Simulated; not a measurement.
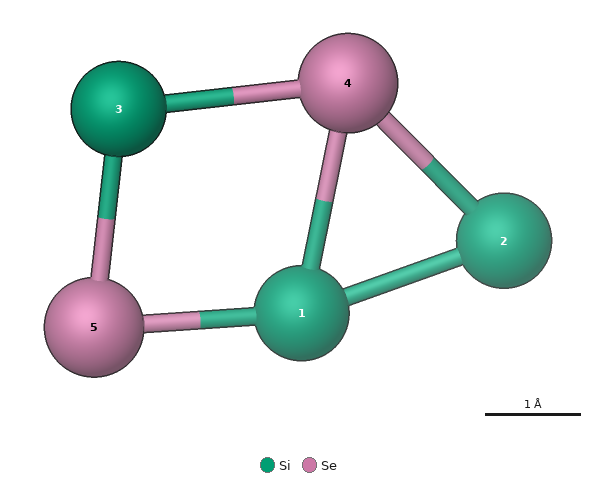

The structure as given in the input (ball-and-stick view, seen at a tilt; atoms are numbered from 1 in the order of the input). Bond lengths as drawn: Se–Si 2.22 to 2.52 Å and Si–Si 2.28 Å.

**Single-point calculation of Si₃Se₂ (charge +1)**

Si₃Se₂, charge +1, multiplicity 2, computed with UKS PBE-D4/def2-SVP.

The geometry comes from this level: B3LYP-D4/def2-SVP.

Input
```yaml
crystal:
  periodic: [false, false, false]
  atoms:
    - {symbol: Si, position_ang: [-0.359837, -1.060358, 0.020081]}
    - {symbol: Si, position_ang: [1.819488, -1.713582, 0.030435]}
    - {symbol: Si, position_ang: [-0.679511, 1.935249, -0.036027]}
    - {symbol: Se, position_ang: [1.443586, 0.694783, -0.011536]}
    - {symbol: Se, position_ang: [-2.223725, 0.143898, -0.002963]}
basis:
  gaussian: {orbitals: def2-SVP, initial_orbitals: start.molden}
total_charge: 1
magnetization: {spin_polarized: true, initial_magnetization: 1}
hamiltonian: {xc: pbe, dispersion: d4}
output: {orbitals: {seedname: orbitals}}
```

Run on 4 threads of Arm Neoverse V2, 23 GiB of memory available, shared host.

Command:
```bash
dft run in.yaml --threads 4 --pin off --events-out ev --progress --plain --max-ram 4787MiB
```

Output
```
Functional definition: PBE
  name "PBE"
  cite "Perdew, Burke & Ernzerhof, Phys. Rev. Lett. 77, 3865 (1996) doi:10.1103/PhysRevLett.77.3865"
  parent pbe
  parameter kappa = 0.804
  parameter beta = 0.06672455060314922
  exchange = pbe_x(kappa = kappa, mu = beta*pi^2/3)
  correlation = pbe_c(beta = beta)
1280 factors; their error is unknown
mean field evaluation 1: about -154252.8777 eV, gradient 4.4e1 eV
mean field evaluation 2: about -154262.8149 eV, gradient 1.3e1 eV
mean field evaluation 4: about -154270.2752 eV, gradient 7.5e0 eV
mean field evaluation 8: about -154270.6351 eV, gradient 1.1e-4 eV
mean field evaluation 16: about -154270.7523 eV, gradient 4.3e0 eV
mean field evaluation 32: about -154268.5382 eV, gradient 6.0e0 eV
mean field -154270.63511029 eV, -5669.3412719111 hartree, gradient 1.7e-5 eV, S^2 0.756216; 4 other end points of the search recorded, 0 dependent functions left out
reference -154270.63514102 eV, -5669.3412730402 hartree; 55, 54 occupied and 63, 64 virtual orbitals, 1280 factors
Total energy: -154271.00680555 eV, -5669.3549314598 hartree
```

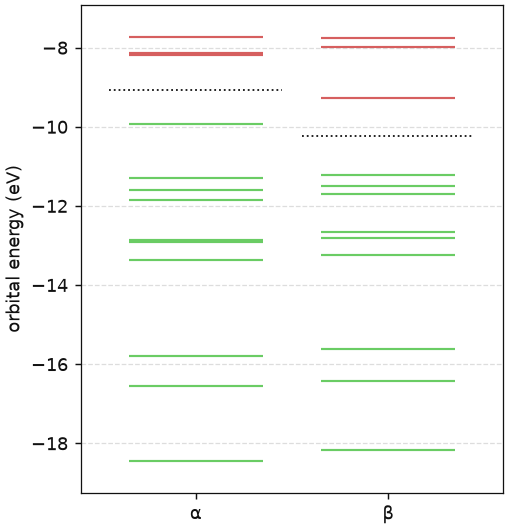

Orbital energies near the frontier for α and β spins; the dotted line parts filled from empty levels, and levels within 0.02 eV of each other stand side by side. α: highest filled −9.94 eV, lowest empty −8.18 eV, 1.76 eV apart; β: highest filled −11.21 eV, lowest empty −9.27 eV, 1.94 eV apart.

Summary

| quantity | value |
| --- | --- |
| outcome | converged |
| total energy | −154271.0068 eV |
| mean-field energy | −154270.6351 eV |
| dispersion energy | −0.3717 eV |
| ⟨S²⟩ | 0.756 |
| SCF solution under orbital rotations | stable |
| HOMO (either spin) | −9.94 eV |
| LUMO (either spin) | −9.27 eV |
| wall time | 4.2 s (CPU time 16 s) |
| peak memory | 0.24 GiB |
